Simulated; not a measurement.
# Run report: NaCu$_{12}$, geometry relaxation (part 1 of 3)

NaCu$_{12}$ (slab, 13 atoms in the cell), computed with DFT PBE, scalar-relativistic, plane waves, PAW, PAW set soft_1, no spin polarisation.

The structure derives from an entry of the Crystallography Open Database. The input holds or restrains some coordinates. Forces given for the steps count only the free coordinates. Figures and captions count atoms from 1; the log counts them from 0 in places.

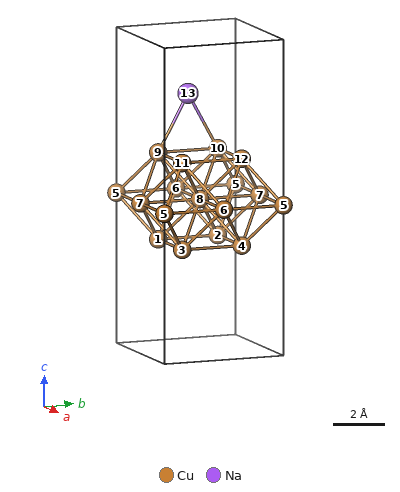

*The structure as given in the input (ball-and-stick view of the cell of the calculation, with the vacuum cut short, seen slightly off an axis; atoms are numbered from 1 in the order of the input). An atom can appear more than once, as a periodic image.*

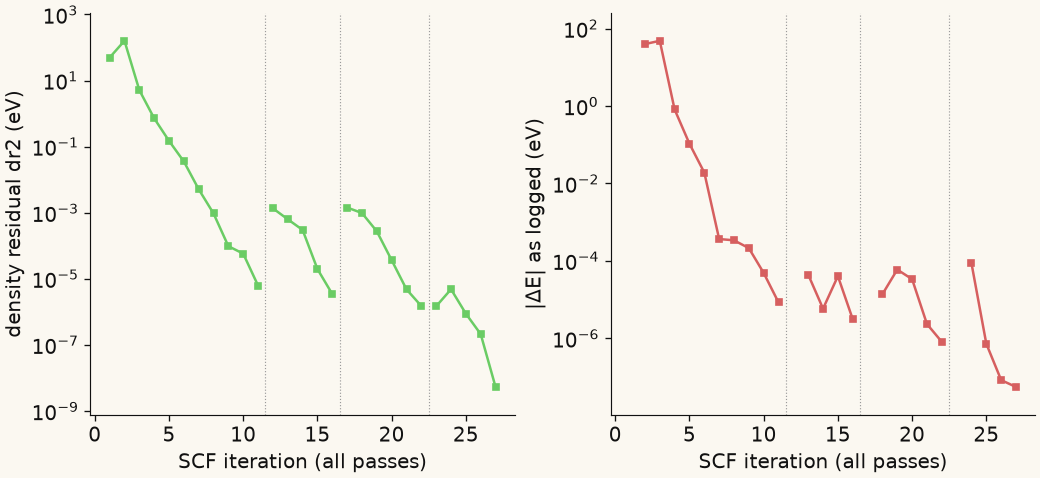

*Convergence of the self-consistent field: density residual dr2 and size of the energy change against the SCF iteration. The dotted lines part the SCF passes of the relaxation: geometry steps, rejected trials and re-solves on a re-selected basis.*

The passes take 11, 5, 6 and 5 iterations.

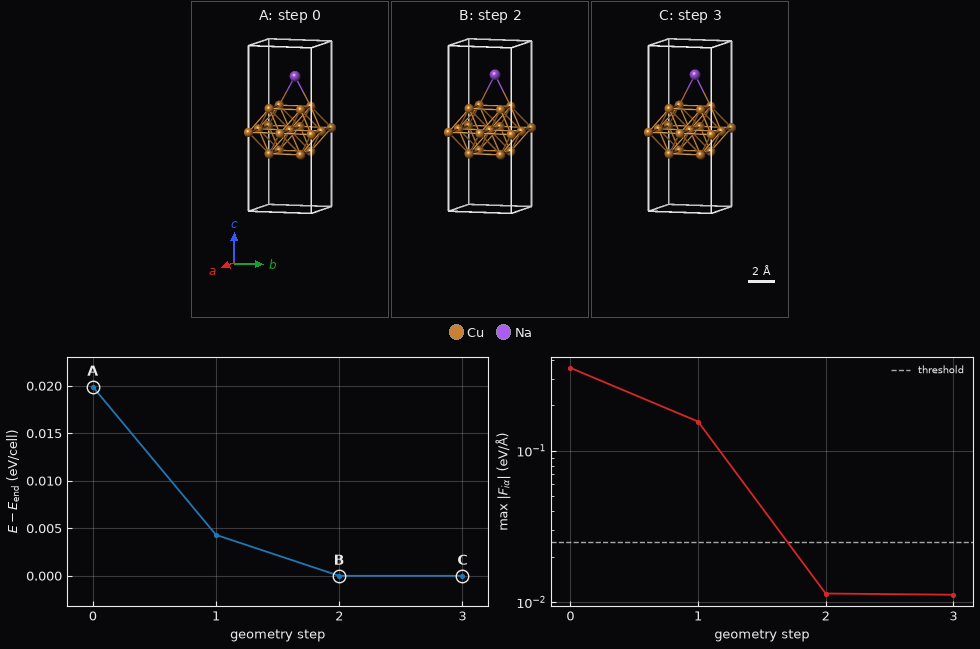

*Frames of the restrained relaxation (ball-and-stick view of the cell of the calculation, with the vacuum cut short, seen slightly off an axis) above the curves, on which the letters mark them (the first geometry is step 0 here and step 1 in the log).*

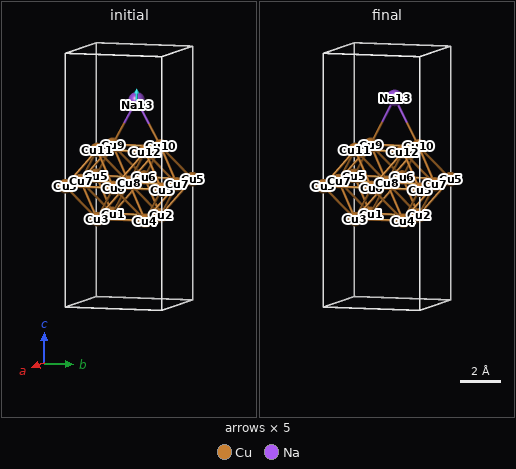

*Before (left) and after (right) the restrained relaxation, at one scale (ball-and-stick view of the cell of the calculation, with the vacuum cut short, seen slightly off an axis). The teal arrows give the displacements, magnified 5 times.*

Na13 moves most: 0.12 Å. Cu stays in place. The cell stays as it was. Among the contacts that change: Cu10–Na13 2.643 → 2.751 Å. Among the angles that change: Cu9–Na13–Cu10 58.1° → 55.6°. The energy falls by 19.9 meV per cell of the calculation in 3 geometry steps. The largest force component goes from 0.35 to 0.011 eV/Å. (Atoms are counted from 1 in the order of the input.)

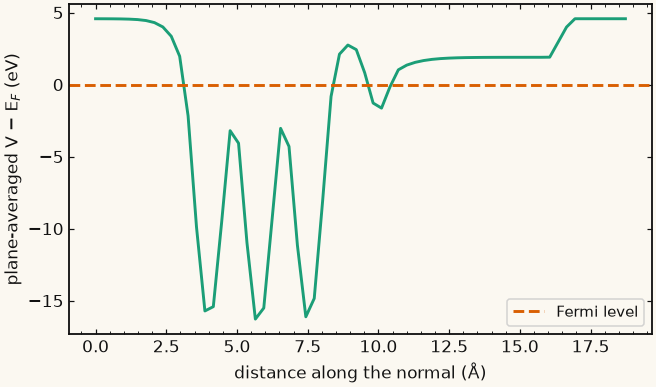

*Plane average of the electrostatic potential energy of an electron across the cell, from the Fermi level.*

The vacuum level lies 1.89 eV above the Fermi level on the upper side and 4.57 eV on the lower.

The input that produced these results follows, with the program's output.

The input:
```yaml
crystal:
  lattice:
    - [5.1319544654, 0.0, 0.0]
    - [0.0, 5.1319544654, 0.0]
    - [0.0, 0.0, 19.027931415]
  atoms:
    - { symbol: Cu, position: [0.25, 0.25, 0.2102172807] }
    - { symbol: Cu, position: [0.25, 0.75, 0.2102172807] }
    - { symbol: Cu, position: [0.75, 0.25, 0.2102172807] }
    - { symbol: Cu, position: [0.75, 0.75, 0.2102172807] }
    - { symbol: Cu, position: [0.0, 0.0, 0.3029241254] }
    - { symbol: Cu, position: [0.0, 0.5, 0.3029241254] }
    - { symbol: Cu, position: [0.5, 0.0, 0.3029241254] }
    - { symbol: Cu, position: [0.5, 0.5, 0.3029241254] }
    - { symbol: Cu, position: [0.25, 0.25, 0.3956253179] }
    - { symbol: Cu, position: [0.25, 0.75, 0.3956253179] }
    - { symbol: Cu, position: [0.75, 0.25, 0.3956253179] }
    - { symbol: Cu, position: [0.75, 0.75, 0.3956253179] }
    - { symbol: Na, position: [0.25, 0.5, 0.5170497166] }
basis:
  ecutwfc: 420
kpoints:
  mp_grid: { grid: [5, 5, 1] }
hamiltonian:
  xc: pbe
  pseudopotentials: { kind: paw, paw: { folder: soft_1 } }
scf:
  occupations: { method: gaussian, width: 0.1 }
output:
  forces: true
  eigenvalues: true
relax:
  adjacent_minimum: "off"
  f_tol: 0.025
  max_steps: 16
  constraints:
    - { sites: [0, 1, 2, 3, 4, 5, 6, 7, 8, 9, 10, 11] }
    - { sites: [12], fix: xy }
efield:
  axis: 3
  dipole_correction: true
  ramp_width: 0.04
```

Launch command:
```bash
dft run input.yaml --threads 8 --pin off --max-ram 22528MiB --backend cpu --events-out ev --progress --plain --runs-dir out
```

The program's output:
```
Engine: dft, aarch64-unknown-linux-gnu
Pseudopotentials: kind: paw
Pseudopotential: Cu, paw, valence charge 19, recommended cutoff 420 eV (normal), [file]
Pseudopotential: Na, paw, valence charge 9, recommended cutoff 420 eV (normal), [file]
Functional definition: PBE
  parameter kappa = 0.804
  parameter beta = 0.06672455060314922
  exchange = pbe_x(kappa = kappa, mu = beta*pi^2/3)
  correlation = pbe_c(beta = beta)
Crystal: 13 atoms, lattice volume = 501.138 Å³
Basis set: ecut = 420 eV, 9751 PW (Γ), exchange–correlation on 72×72×256 points (8 copies of the dense FFT grid, shifted against one another)
Bands: 143, of which v1, the nominal top of the filled ones, is band 119 counted from 1 (118 counted from 0)
Symmetry: 4 space group operations
Space group: Pmm2 (ITA 25), of the structure as read, at distance tolerance 7.9e-5 Å
k-points: 9 of 25
Non-local potential: Cu, projectors of the file, l = 0: 3, l = 1: 2, l = 2: 3, l = 3: 1
Non-local potential: Na, projectors of the file, l = 0: 3, l = 1: 2, l = 2: 1
PAW form: soft (Blöchl's): semilocal exchange-correlation on the pseudo side does not see the compensation charge
PAW one-centre angular grid: Cu, 590 points (default); XC on 64 Gauss nodes
PAW one-centre angular grid: Na, 110 points (default); XC on 64 Gauss nodes
Initial density: superposition of atomic densities (neutral atoms: chi_scale 0, normalization atom)
Initial wavefunctions: pseudopotential atomic-orbital guess
Functional: x = pbe(κ = 0.804, μ = 0.2195149727645171), c = pbe(β = 0.06672455060314922)
SCF iter   1: F=—  HF=-80993.587412 eV  |F-HF|=—  |Δ(HF+E_count)|=         —  Δρ=1.26e-1  dr2=4.97e1  ethr=3.10e-3  p=-0.000 e·Å  D=-1.06e-4 V/Å  ΔV_dip=0.00 eV  dr2_dipole=9.09e-2  V_vac-E_F(+/−)=4.33/4.33 eV  ⟨swp⟩=9.3  Hψ=5632  notcnv=0  defer=17
efield: sawtooth ramp at fractional position 0.8436 (placed from the atoms, in the widest stretch of the axis that holds none; the zero of the levels goes with the place), width 0.0400; the density the first Hamiltonian is built on has a dipole p = -0.000 e·Å; the dipole correction subtracts the counter field D = -1.06e-4 V/Å, which shifts the + side's vacuum level by +0.00 eV against the − side's; the planar-averaged density in the ramp window peaks in size at 5.4e-5 e/Å³
preconditioner: auto → LDOS  [metal: Δε(μ)=0.011 eV  Ē_g=7.777 eV  σ=0.100 eV  W_gap=0.06  n_scr=110 (ndim 8)  ℏωp=19.6 eV  f_vac=0.620  D(μ)=8.36/eV (n_scr^D=42)  β→1.0]
SCF iter   2: F=—  HF=-81033.331925 eV  |F-HF|=—  |Δ(HF+E_count)|=    3.97e1  Δρ=2.33e-1  dr2=1.60e2  ethr=3.10e-3  p=0.367 e·Å  D=1.33e-1 V/Å  ΔV_dip=-2.52 eV  dr2_dipole=3.85e0  V_vac-E_F(+/−)=0.81/3.34 eV  ⟨swp⟩=4.0  Hψ=3928  notcnv=0  defer=156  recentre
SCF iter   3: F=—  HF=-80985.080362 eV  |F-HF|=—  |Δ(HF+E_count)|=    4.83e1  Δρ=3.84e-2  dr2=5.15e0  ethr=3.10e-3  p=0.105 e·Å  D=3.80e-2 V/Å  ΔV_dip=-0.72 eV  dr2_dipole=2.61e-1  V_vac-E_F(+/−)=3.70/4.43 eV  ⟨swp⟩=4.0  Hψ=3542  notcnv=0  defer=149
SCF iter   4: F=—  HF=-80984.266097 eV  |F-HF|=—  |Δ(HF+E_count)|=   8.14e-1  Δρ=1.43e-2  dr2=7.22e-1  ethr=2.17e-3  p=0.216 e·Å  D=7.78e-2 V/Å  ΔV_dip=-1.48 eV  dr2_dipole=6.63e-2  V_vac-E_F(+/−)=2.92/4.40 eV  ⟨swp⟩=2.2  Hψ=2121  notcnv=0  defer=146
SCF iter   5: F=—  HF=-80984.160505 eV  |F-HF|=—  |Δ(HF+E_count)|=   1.06e-1  Δρ=5.52e-3  dr2=1.50e-1  ethr=3.05e-4  p=0.272 e·Å  D=9.84e-2 V/Å  ΔV_dip=-1.87 eV  dr2_dipole=3.67e-2  V_vac-E_F(+/−)=2.68/4.56 eV  ⟨swp⟩=2.2  Hψ=2113  notcnv=0  defer=144
SCF iter   6: F=—  HF=-80984.179654 eV  |F-HF|=—  |Δ(HF+E_count)|=   1.91e-2  Δρ=3.12e-3  dr2=3.56e-2  ethr=6.31e-5  p=0.338 e·Å  D=1.22e-1 V/Å  ΔV_dip=-2.32 eV  dr2_dipole=3.78e-3  V_vac-E_F(+/−)=2.24/4.56 eV  ⟨swp⟩=2.0  Hψ=1812  notcnv=0  defer=144
SCF iter   7: F=—  HF=-80984.180021 eV  |F-HF|=—  |Δ(HF+E_count)|=   3.67e-4  Δρ=8.85e-4  dr2=5.15e-3  ethr=1.50e-5  p=0.368 e·Å  D=1.33e-1 V/Å  ΔV_dip=-2.53 eV  dr2_dipole=5.54e-5  V_vac-E_F(+/−)=2.06/4.58 eV  ⟨swp⟩=2.0  Hψ=1801  notcnv=0  defer=144
SCF iter   8: F=—  HF=-80984.180361 eV  |F-HF|=—  |Δ(HF+E_count)|=   3.40e-4  Δρ=2.80e-4  dr2=9.51e-4  ethr=2.17e-6  p=0.376 e·Å  D=1.36e-1 V/Å  ΔV_dip=-2.58 eV  dr2_dipole=4.57e-6  V_vac-E_F(+/−)=2.00/4.58 eV  ⟨swp⟩=2.0  Hψ=1911  notcnv=0  defer=144
SCF iter   9: F=—  HF=-80984.180575 eV  |F-HF|=—  |Δ(HF+E_count)|=   2.14e-4  Δρ=1.35e-4  dr2=9.73e-5  ethr=4.01e-7  p=0.383 e·Å  D=1.38e-1 V/Å  ΔV_dip=-2.63 eV  dr2_dipole=1.14e-6  V_vac-E_F(+/−)=1.95/4.58 eV  ⟨swp⟩=2.1  Hψ=1788  notcnv=0  defer=144
SCF iter  10: F=—  HF=-80984.180624 eV  |F-HF|=—  |Δ(HF+E_count)|=   4.89e-5  Δρ=1.38e-4  dr2=5.78e-5  ethr=4.11e-8  p=0.385 e·Å  D=1.39e-1 V/Å  ΔV_dip=-2.64 eV  dr2_dipole=7.21e-8  V_vac-E_F(+/−)=1.93/4.58 eV  ⟨swp⟩=2.4  Hψ=1760  notcnv=0  defer=144
SCF iter  11: F=-80984.180632 eV  HF=-80984.180632 eV  |F-HF|=2.59e-7  |Δ(HF+E_count)|=   8.46e-6  Δρ=3.71e-5  dr2=6.25e-6  ethr=6.59e-9  p=0.385 e·Å  D=1.39e-1 V/Å  ΔV_dip=-2.65 eV  dr2_dipole=5.24e-7  V_vac-E_F(+/−)=1.93/4.57 eV  ⟨swp⟩=14.6  Hψ=7231  notcnv=0
WARN: efield: at this solve's end the planar-averaged density reaches 5.39e-5 e/Å³ inside the ramp window [0.7911, 0.9362] (bound 1e-5 e/Å³), and -5.15e-5 e/Å³ on another of its planes; by the running means of the window's planes the mean density over a ramp is at most 1.86e-5 e/Å³, which is held to the bound (the quickstart, § The vacuum guard, A window that rings); the window's nearer edge stands 5.21 Å from this solve's nearest atom along the axis. Its work functions, free energy, forces, stress, dipole, levels and responses can be off, and this figure does not tell by how much. A short vacuum, a low `basis.ecutwfc` or `basis.ecutrho_ratio` and negative occupations (`scf.occupations.method`) can put density there. See the manual's quickstart, § The vacuum guard
SCF 1 converged in 11 iterations: F = -80984.180632 eV  dr2 = 6.25e-6
  greatest PAW one-centre occupation: 1.000 electrons in one spin orbital (limit 2), on the Cu atom at site 3 (counted from 0), in its partial waves of l = 0
relax step   1: F+E_penalty+E_count = -80984.18063207 eV  Δ(F+E_penalty+E_count) = +0.000e0 eV  max|allowed force component| = 3.534e-1 eV/Å  Δτ_max = 0.0000 Å  (11 SCF iters, dr2 threshold 1.56e-5 eV, accepted)
Initial density: handed on by an earlier stage of this run
Initial wavefunctions: those handed on with the density
iter 1 solved again at ethr=6.81e-7 eV; its pass at ethr=3.10e-3 eV (dr2=1.61e-3 eV) is discarded
SCF iter   1: F=—  HF=-80984.196227 eV  |F-HF|=—  |Δ(HF+E_count)|=         —  Δρ=4.10e-4  dr2=1.36e-3  ethr=6.81e-7  p=0.385 e·Å  D=1.39e-1 V/Å  ΔV_dip=-2.65 eV  dr2_dipole=2.56e-5  V_vac-E_F(+/−)=1.92/4.57 eV  ⟨swp⟩=3.3  Hψ=4128  notcnv=0  defer=145
efield: sawtooth ramp at fractional position 0.8436 (handed on by an earlier solve), width 0.0400; the density the first Hamiltonian is built on has a dipole p = 0.385 e·Å; the dipole correction subtracts the counter field D = 1.39e-1 V/Å, which shifts the + side's vacuum level by -2.65 eV against the − side's; the planar-averaged density in the ramp window peaks in size at 5.3e-5 e/Å³
preconditioner: auto → LDOS  [metal: Δε(μ)=0.083 eV  Ē_g=7.895 eV  σ=0.100 eV  W_gap=0.40  n_scr=110 (ndim 8)  ℏωp=19.6 eV  f_vac=0.620  D(μ)=5.77/eV (n_scr^D=28)  β→1.0]
SCF iter   2: F=—  HF=-80984.196272 eV  |F-HF|=—  |Δ(HF+E_count)|=   4.42e-5  Δρ=3.37e-4  dr2=6.35e-4  ethr=5.73e-7  p=0.386 e·Å  D=1.39e-1 V/Å  ΔV_dip=-2.65 eV  dr2_dipole=1.74e-5  V_vac-E_F(+/−)=1.92/4.57 eV  ⟨swp⟩=2.0  Hψ=1995  notcnv=0  defer=145
SCF iter   3: F=—  HF=-80984.196266 eV  |F-HF|=—  |Δ(HF+E_count)|=   5.85e-6  Δρ=3.19e-4  dr2=3.02e-4  ethr=2.68e-7  p=0.386 e·Å  D=1.40e-1 V/Å  ΔV_dip=-2.66 eV  dr2_dipole=3.75e-6  V_vac-E_F(+/−)=1.92/4.57 eV  ⟨swp⟩=2.0  Hψ=2157  notcnv=0  defer=145
SCF iter   4: F=—  HF=-80984.196225 eV  |F-HF|=—  |Δ(HF+E_count)|=   4.04e-5  Δρ=4.98e-5  dr2=1.98e-5  ethr=1.27e-7  p=0.387 e·Å  D=1.40e-1 V/Å  ΔV_dip=-2.66 eV  dr2_dipole=1.10e-6  V_vac-E_F(+/−)=1.91/4.57 eV  ⟨swp⟩=2.0  Hψ=1932  notcnv=0  defer=145
SCF iter   5: F=-80984.196227 eV  HF=-80984.196228 eV  |F-HF|=1.40e-6  |Δ(HF+E_count)|=   3.12e-6  Δρ=2.74e-5  dr2=3.46e-6  ethr=3.29e-9  p=0.387 e·Å  D=1.40e-1 V/Å  ΔV_dip=-2.66 eV  dr2_dipole=5.77e-7  V_vac-E_F(+/−)=1.91/4.57 eV  ⟨swp⟩=13.3  Hψ=6404  notcnv=0
WARN: efield: at this solve's end the planar-averaged density reaches 5.30e-5 e/Å³ inside the ramp window [0.7911, 0.9362] (bound 1e-5 e/Å³), and -5.05e-5 e/Å³ on another of its planes; by the running means of the window's planes the mean density over a ramp is at most 1.99e-5 e/Å³, which is held to the bound (the quickstart, § The vacuum guard, A window that rings); the window's nearer edge stands 5.15 Å from this solve's nearest atom along the axis. Its work functions, free energy, forces, stress, dipole, levels and responses can be off, and this figure does not tell by how much. A short vacuum, a low `basis.ecutwfc` or `basis.ecutrho_ratio` and negative occupations (`scf.occupations.method`) can put density there. See the manual's quickstart, § The vacuum guard
SCF 2 converged in 5 iterations: F = -80984.196227 eV  dr2 = 3.46e-6
relax step   2: F+E_penalty+E_count = -80984.19622701 eV  Δ(F+E_penalty+E_count) = -1.559e-2 eV  max|allowed force component| = 1.562e-1 eV/Å  Δτ_max = 0.0617 Å  (5 SCF iters, dr2 threshold 7.81e-6 eV, accepted)
SCF iter   1: F=—  HF=-80984.200615 eV  |F-HF|=—  |Δ(HF+E_count)|=         —  Δρ=3.72e-4  dr2=1.44e-3  ethr=5.64e-6  p=0.387 e·Å  D=1.40e-1 V/Å  ΔV_dip=-2.66 eV  dr2_dipole=7.10e-5  V_vac-E_F(+/−)=1.91/4.57 eV  ⟨swp⟩=3.6  Hψ=2549  notcnv=0  defer=143
efield: sawtooth ramp at fractional position 0.8436 (handed on by an earlier solve), width 0.0400; the density the first Hamiltonian is built on has a dipole p = 0.387 e·Å; the dipole correction subtracts the counter field D = 1.40e-1 V/Å, which shifts the + side's vacuum level by -2.66 eV against the − side's; the planar-averaged density in the ramp window peaks in size at 5.2e-5 e/Å³
preconditioner: auto → LDOS  [metal: Δε(μ)=0.086 eV  Ē_g=7.875 eV  σ=0.100 eV  W_gap=0.42  n_scr=110 (ndim 8)  ℏωp=19.6 eV  f_vac=0.620  D(μ)=5.59/eV (n_scr^D=28)  β→1.0]
SCF iter   2: F=—  HF=-80984.200629 eV  |F-HF|=—  |Δ(HF+E_count)|=   1.38e-5  Δρ=3.73e-4  dr2=9.79e-4  ethr=6.06e-7  p=0.388 e·Å  D=1.40e-1 V/Å  ΔV_dip=-2.67 eV  dr2_dipole=1.45e-4  V_vac-E_F(+/−)=1.90/4.57 eV  ⟨swp⟩=2.0  Hψ=2339  notcnv=0  defer=143
SCF iter   3: F=—  HF=-80984.200569 eV  |F-HF|=—  |Δ(HF+E_count)|=   5.96e-5  Δρ=3.13e-4  dr2=2.75e-4  ethr=4.13e-7  p=0.388 e·Å  D=1.40e-1 V/Å  ΔV_dip=-2.67 eV  dr2_dipole=1.86e-9  V_vac-E_F(+/−)=1.90/4.57 eV  ⟨swp⟩=2.0  Hψ=1986  notcnv=0  defer=143
SCF iter   4: F=—  HF=-80984.200535 eV  |F-HF|=—  |Δ(HF+E_count)|=   3.37e-5  Δρ=9.58e-5  dr2=3.67e-5  ethr=1.16e-7  p=0.388 e·Å  D=1.40e-1 V/Å  ΔV_dip=-2.67 eV  dr2_dipole=3.27e-7  V_vac-E_F(+/−)=1.90/4.57 eV  ⟨swp⟩=2.0  Hψ=1985  notcnv=0  defer=143
SCF iter   5: F=—  HF=-80984.200538 eV  |F-HF|=—  |Δ(HF+E_count)|=   2.34e-6  Δρ=3.23e-5  dr2=4.81e-6  ethr=1.55e-8  p=0.389 e·Å  D=1.40e-1 V/Å  ΔV_dip=-2.67 eV  dr2_dipole=3.83e-7  V_vac-E_F(+/−)=1.90/4.57 eV  ⟨swp⟩=2.0  Hψ=1742  notcnv=0  defer=143
SCF iter   6: F=-80984.200538 eV  HF=-80984.200539 eV  |F-HF|=9.49e-7  |Δ(HF+E_count)|=   8.12e-7  Δρ=1.70e-5  dr2=1.50e-6  ethr=6.44e-10  p=0.389 e·Å  D=1.40e-1 V/Å  ΔV_dip=-2.67 eV  dr2_dipole=2.91e-7  V_vac-E_F(+/−)=1.89/4.57 eV  ⟨swp⟩=13.1  Hψ=5961  notcnv=0
WARN: efield: at this solve's end the planar-averaged density reaches 5.20e-5 e/Å³ inside the ramp window [0.7911, 0.9362] (bound 1e-5 e/Å³), and -4.94e-5 e/Å³ on another of its planes; by the running means of the window's planes the mean density over a ramp is at most 2.18e-5 e/Å³, which is held to the bound (the quickstart, § The vacuum guard, A window that rings); the window's nearer edge stands 5.09 Å from this solve's nearest atom along the axis. Its work functions, free energy, forces, stress, dipole, levels and responses can be off, and this figure does not tell by how much. A short vacuum, a low `basis.ecutwfc` or `basis.ecutrho_ratio` and negative occupations (`scf.occupations.method`) can put density there. See the manual's quickstart, § The vacuum guard
SCF 3 converged in 6 iterations: F = -80984.200538 eV  dr2 = 1.50e-6
relax step   3: F+E_penalty+E_count = -80984.20053762 eV  Δ(F+E_penalty+E_count) = -4.311e-3 eV  max|allowed force component| = 1.143e-2 eV/Å  Δτ_max = 0.0612 Å  (6 SCF iters, dr2 threshold 1.53e-6 eV, accepted)
iter 1 solved again at ethr=6.26e-10 eV; its pass at ethr=3.10e-3 eV (dr2=1.48e-6 eV) is discarded
```

Run time: the PBE relaxation behind this (13 atoms in its input) took 73 s of wall time on 8 threads of Arm Neoverse N1, with a peak memory of 2.8 GiB. The host was shared, so the time is rough. The program was a development build.
